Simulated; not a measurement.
# Direct or indirect: Ga2SO sheet (P3m1)

```
CELL_PARAMETERS angstrom
3.37545 0.00000 0.00000
1.68773 2.92323 0.00000
0.00000 0.00000 32.22856
ATOMIC_POSITIONS crystal
Ga 0.66667 0.66667 0.36253
Ga 0.66667 0.66667 0.28547
S 0.33333 0.33333 0.24824
O 0.00000 0.00000 0.38010
```

Method: PBE, independent particles, without spin-orbit coupling, line width 0.1 eV (Gaussian). The band structure gives a fundamental gap of 1.38 eV. The spectrum of vertical transitions near the edge:

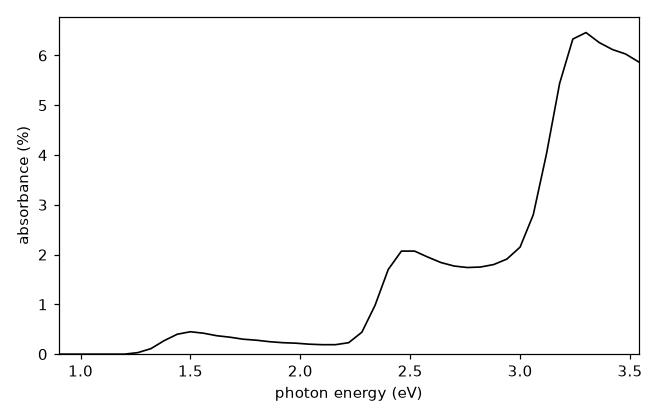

Problem. Is the gap direct or indirect, and about where do vertical transitions set in?

Solution. Direct: the band path has its least direct gap at the fundamental one, 1.38 eV, and the curves rise from there. Lines are broadened by 0.1 eV, which spreads the edge. Along the first axis the transitions at the gap are weak, so the curve there climbs slowly.

Cells made by substitution are models, which may or may not match a known phase.

Wall times of the underlying runs (PBE, Ga2SO, 4 atoms, k-mesh 9×9×1, cutoff 420 eV), all on 4 threads of AMD EPYC 7R13 (Zen 3), shared host:

| run | dense mesh | wall time |
| --- | --- | --- |
| cell relaxation | – | 16 s |
| SCF and bands | – | 8.7 s |
| SCF and optical response | 18×18×1 | 44 s |

[Logs are printed without paths, hosts, clocks, repeated set-up lines and the standing remarks that a program may print on its own settings, such as how far it seeks lower states.]
